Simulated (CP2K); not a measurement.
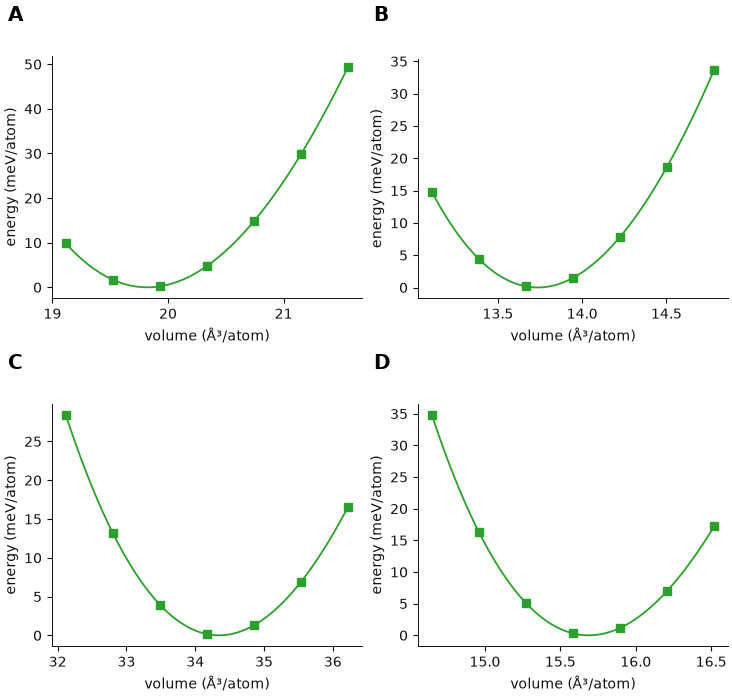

Each panel shows the energy against volume for one of these solids: Hf₃Ge, I4/mmm (No. 139); LaSb, Fm-3m (No. 225); YC₂, I4/mmm (No. 139); ZnAu, Pm-3m (No. 221).

How it was computed, with CP2K 2026.2: DFT in Gaussian orbitals with a plane-wave density, no spin polarisation; energies at scaled volumes of the given cell, shape and fractions fixed, counted from the fit's minimum, third-order Birch-Murnaghan fit. Level: PBEsol.

### Which panel belongs to which solid?

A is Hf₃Ge (energy from 0.22 meV/atom to 49.37 meV/atom, V0 19.82 Å³/atom, B0 119 GPa); B is YC₂ (energy from 0.17 meV/atom to 33.65 meV/atom, V0 13.74 Å³/atom, B0 153 GPa); C is LaSb (energy from 0.16 meV/atom to 28.40 meV/atom, V0 34.34 Å³/atom, B0 56.5 GPa); D is ZnAu (energy from 0.31 meV/atom to 34.77 meV/atom, V0 15.69 Å³/atom, B0 140 GPa).

For Hf₃Ge, limits of the calculation: shape and atomic fractions are frozen while scaling, which makes layered, chain and framework solids too stiff.

For YC₂, limits of the calculation: shape and atomic fractions are frozen while scaling, which makes layered, chain and framework solids too stiff.

For ZnAu, limits of the calculation: spin-orbit coupling left out, heavy elements.

Cost: 4 timed runs behind this (PBEsol equation of state; inputs of 2 to 4 atoms) took 6.1 to 19 min of wall time each, on 1 to 3 threads of Arm Neoverse N1 or Arm Neoverse V2. The hosts were shared with other jobs, which can slow a run.
